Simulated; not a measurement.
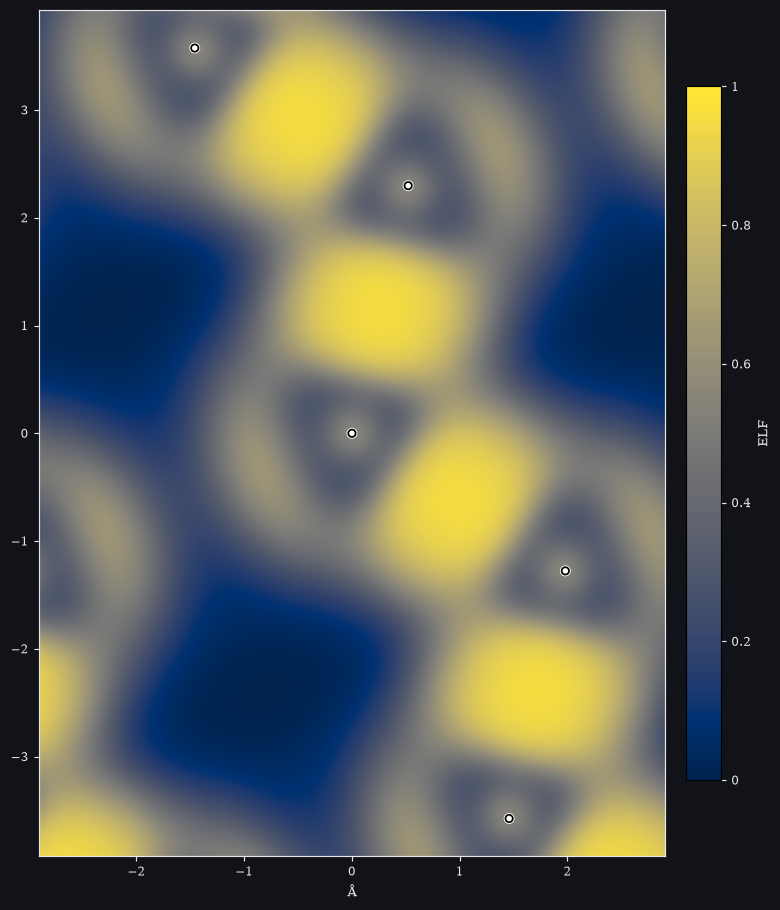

Figure. Si. ELF on the (101̄) plane of the calculation cell. Circles mark the nuclei in the plane (Si).

Space group I4/mmm; a structure from a database of computed crystals, not necessarily the ambient phase; PAW files of the earlier set (soft_1).

Method: DFT PBE, scalar-relativistic, plane waves, PAW.

Core electrons are frozen (PAW), and the valence fields are smoothed inside the atomic spheres.

```cif
data_structure
_symmetry_space_group_name_H-M 'P 1'
_symmetry_Int_Tables_number 1
_cell_length_a 5.1100
_cell_length_b 5.1100
_cell_length_c 7.4783
_cell_angle_alpha 107.011
_cell_angle_beta 107.053
_cell_angle_gamma 98.205
_cell_volume 172.86
loop_
_atom_site_label
_atom_site_type_symbol
_atom_site_fract_x
_atom_site_fract_y
_atom_site_fract_z
_atom_site_occupancy
Si1 Si 0.08931 0.35722 0.08931 1
Si2 Si 0.58931 0.35722 0.58931 1
Si3 Si 0.41069 0.64278 0.41069 1
Si4 Si 0.91069 0.64278 0.91069 1
Si5 Si 0.73208 0.00000 0.08931 1
Si6 Si 0.23208 0.00000 0.58931 1
Si7 Si 0.76792 0.00000 0.41069 1
Si8 Si 0.26792 0.00000 0.91069 1
```

What do the fields say about this system?

- The section cuts through Si sites.
- Si–Si (2.36 Å): the ELF peaks at about 0.95 between the atoms; localised, covalent bonding.

Metal or insulator at this level of theory?

It is gapped, with a Kohn–Sham gap of 0.26 eV on the k-point mesh (the band edges may lie off the mesh, which would make the gap smaller).

Cost: the PBE single point behind this (8 atoms in its input) needed 48 s (wall time) on 2 threads of Arm Neoverse N1, with a peak memory of 0.68 GiB. Command: `dft run input.yaml --threads 2 --pin off --max-ram 4096MiB --backend cpu --events-out ev --progress --plain --runs-dir out`. The host was shared with other jobs. The program was a development build.
